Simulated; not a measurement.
# Bands of ZnBr₂ along high-symmetry lines

A single layer of ZnBr₂ with a hexagonal cell, 3.0 Å from its lowest to its highest nuclei, with a = 3.798 Å in the plane. The plot shows bands taken from a PBE calculation by the program (a plane-wave cutoff of 420 eV and 7 × 7 × 1 k-points). Zero is the top of the valence band.

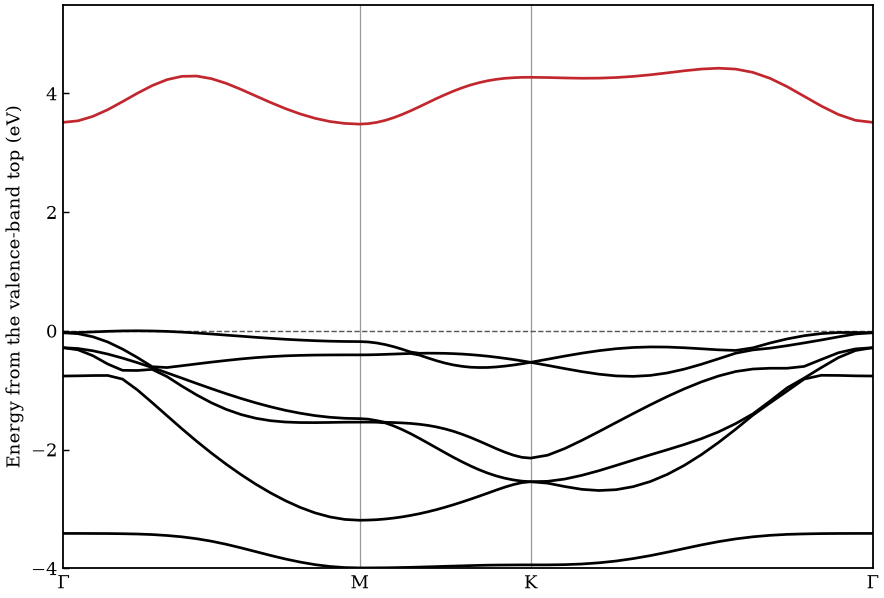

**Where on the path is the highest filled state?** Between Γ and M (about 25 % of the way from Γ).

**Where is the bottom of the conduction band?** At M.

**Is the gap on this path direct, and how large is it?** Indirect, 3.48 eV; the smallest vertical gap is 3.54 eV.

Gaps from PBE tend to fall short of measured ones, often by a third or more. The run leaves out spin–orbit coupling, which splits some of these bands by up to a few tenths of an eV.

Run time: 2.8 s on 4 threads of Intel Xeon Platinum 8488C (Sapphire Rapids), shared host (SCF and bands, PBE, ZnBr2, 3 atoms, k-mesh 7×7×1, cutoff 420 eV).
